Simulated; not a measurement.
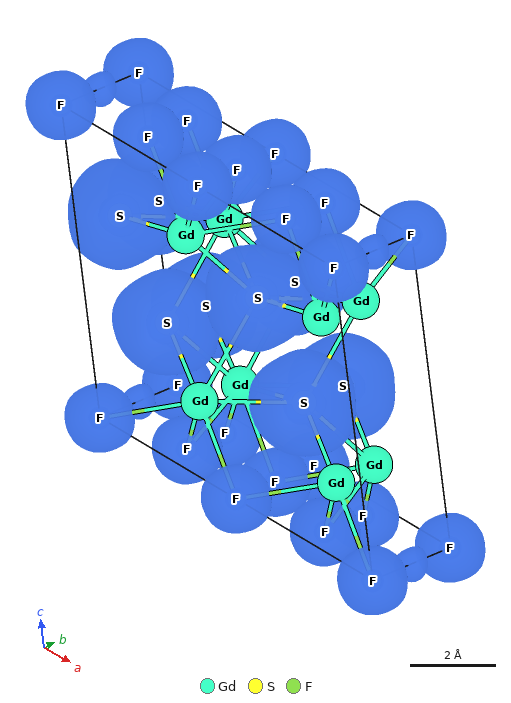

Gd$_{8}$S$_{8}$F$_{7}$ (cell with a defect). Isosurface of the electron localisation function at 0.65 (blue), seen slightly off an axis. Core shells and regions of very low density are left out. Sticks mark near contacts.

Hubbard U of 3 eV on Gd f only; spin-polarised.

These are results of DFT PBEsol+U, scalar-relativistic, plane waves, PAW, not measurements.

```
Gd S F
1.0
    -7.58788    0.00000    0.00000
     0.00000   -7.58788    0.00000
     3.79394    3.79394    6.81863
Gd S F
8 8 7
Direct
  0.36458 0.11504 0.23008
  0.37094 0.61662 0.23323
  0.86549 0.11504 0.23008
  0.86229 0.61662 0.23323
  0.88338 0.63771 0.76677
  0.88338 0.12906 0.76677
  0.38496 0.63451 0.76992
  0.38496 0.13542 0.76992
  0.57740 0.32498 0.64995
  0.57061 0.82223 0.64446
  0.07255 0.32498 0.64995
  0.07385 0.82223 0.64446
  0.67777 0.42615 0.35554
  0.67777 0.92939 0.35554
  0.17502 0.42745 0.35005
  0.17502 0.92260 0.35005
  0.99928 0.99928 0.99856
  0.50072 0.50072 0.00144
  0.50000 0.00000 0.00000
  0.24702 0.25298 0.00000
  0.24702 0.74702 0.00000
  0.75298 0.25298 0.00000
  0.75298 0.74702 0.00000
```

> Describe the localisation domains.

At this value the surface marks out seven regions wrapped around F (the valence shell of each), eight regions wrapped around S (the valence shell of each) and one pocket between the atoms, centred on no nucleus (multi-centre or interstitial), counted in one cell of 23 atoms. Regions shared between cells count once.

Values along the shortest contacts:
Gd–F (2.44 Å): the ELF is about 0.10 at the midpoint; no shared electron pair shows on this line. Gd–S (2.80 Å): the ELF peaks at about 0.85 in the valence shell of S, 0.8 Å from its nucleus, and is about 0.25 at the midpoint; no localised pair shows between them.

> Which magnetic arrangement did the calculation end in?

Parallel moments (a ferromagnetic arrangement) in this solution; site moments Gd: +6.9 μB (×8) in one cell of 23 atoms.

Time and hardware: the PBEsol+U relaxation behind this (23 atoms in its input) needed 55 s (wall time) on 8 threads of Arm Neoverse V1, with a peak memory of 2.4 GiB. Command: `dft run input.yaml --threads 8 --pin off --max-ram 14336MiB --backend cpu --events-out ev --progress --plain --runs-dir out`. The host was shared, and the program was a development build.
